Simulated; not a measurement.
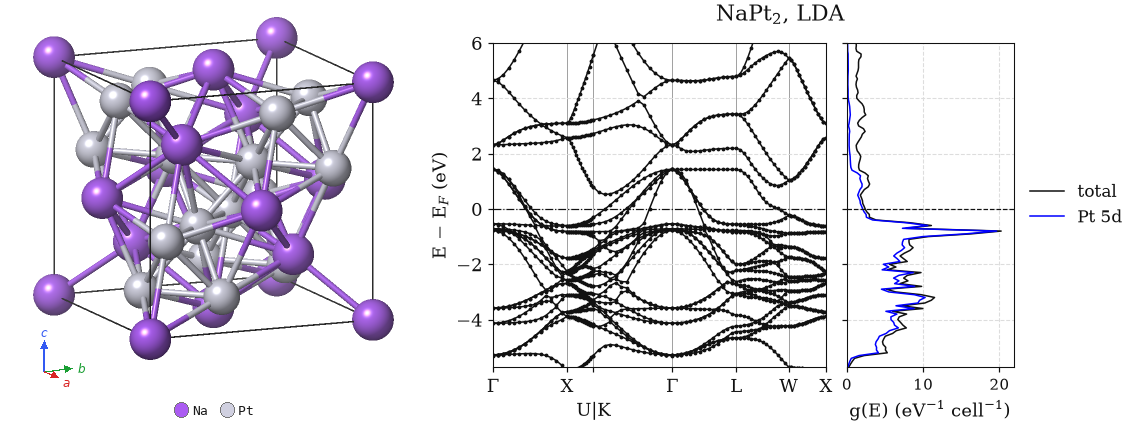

Band structure and density of states, beside the structure. Energies are counted from the Fermi level. The partial curves are projected on Löwdin-orthogonalised atomic shells; they sum to less than the total at higher energies, where shells without a projector contribute.

The input:

```
crystal:
  lattice:
    - [0.0, 3.7905801532, 3.7905801532]
    - [3.7905801532, 0.0, 3.7905801532]
    - [3.7905801532, 3.7905801532, 0.0]
  atoms:
    - { symbol: Na, position: [0.75, 0.75, 0.75] }
    - { symbol: Na, position: [0.5, 0.5, 0.5] }
    - { symbol: Pt, position: [0.125, 0.125, 0.125] }
    - { symbol: Pt, position: [0.625, 0.125, 0.125] }
    - { symbol: Pt, position: [0.125, 0.125, 0.625] }
    - { symbol: Pt, position: [0.125, 0.625, 0.125] }
basis:
  ecutwfc: 420
kpoints:
  mp_grid: { grid: [8, 8, 8] }
  band_path:
    path:
      - [[0.0, 0.0, 0.0], [0.5, 0.0, 0.5], [0.625, 0.25, 0.625]]
      - [[0.375, 0.375, 0.75], [0.0, 0.0, 0.0], [0.5, 0.5, 0.5], [0.5, 0.25, 0.75], [0.5, 0.0, 0.5]]
    npoints: 14
hamiltonian:
  xc: lda
scf:
  occupations: { method: gaussian, width: 0.1 }
output:
  forces: true
  stress: true
  eigenvalues: true
  populations: true
  dos: { projected: true, de: 0.02, nscf_kmesh: { grid: [12, 12, 12] } }
  bader: true
```

Metal, semiconductor or insulator?

A metal: 4 bands cross the Fermi level along this path.

What carries the states at the Fermi level?

By projected weight, the states within 0.3 eV of the Fermi level are Pt 5d almost alone.

The cell is at −9 GPa in this functional. Spin-orbit coupling is left out, which matters for Pt.

The LDA single point behind this (6 atoms in its input) took 74 s of wall time on one thread (processor not recorded). The program was a development build.
